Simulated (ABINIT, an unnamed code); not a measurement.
Below: the Raman spectrum of SrCl2, space group Fm-3m.

Computed with the unnamed code: DFT LDA, scalar-relativistic, plane waves, PseudoDojo norm-conserving pseudopotentials. Settings: cutoff 761.919 eV, 6×6×6 k-mesh, fixed occupations. The program's warnings: cutoff below recommended.

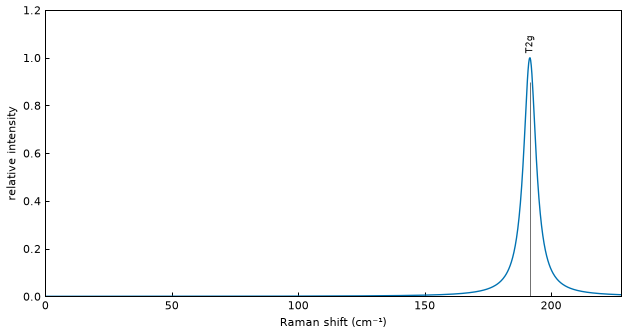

The Raman spectrum, broadened with Lorentzians of width 6 cm⁻¹; bars mark the lines.

Q: Describe the result.

3 atoms give 6 optical modes at Γ; symmetry groups them and decides which can show, and 1 distinct line is stronger than 1 % of the strongest. The crystal has an inversion centre, so only even (g) modes are Raman active. The Raman spectrum is led by the line at 192 cm⁻¹ (T2g).

Cost of the run (unnamed code, DFPT phonons and Raman tensors, LDA, SrCl2, 3 atoms, k-mesh 6×6×6, cutoff 761.9 eV): 79 s of wall time on 4 threads of Arm Neoverse V1, shared host.

[Hosts, paths, dates, database ids (printed as entryN), source tags and the programs' standing remarks are cut or masked in the printed files.]
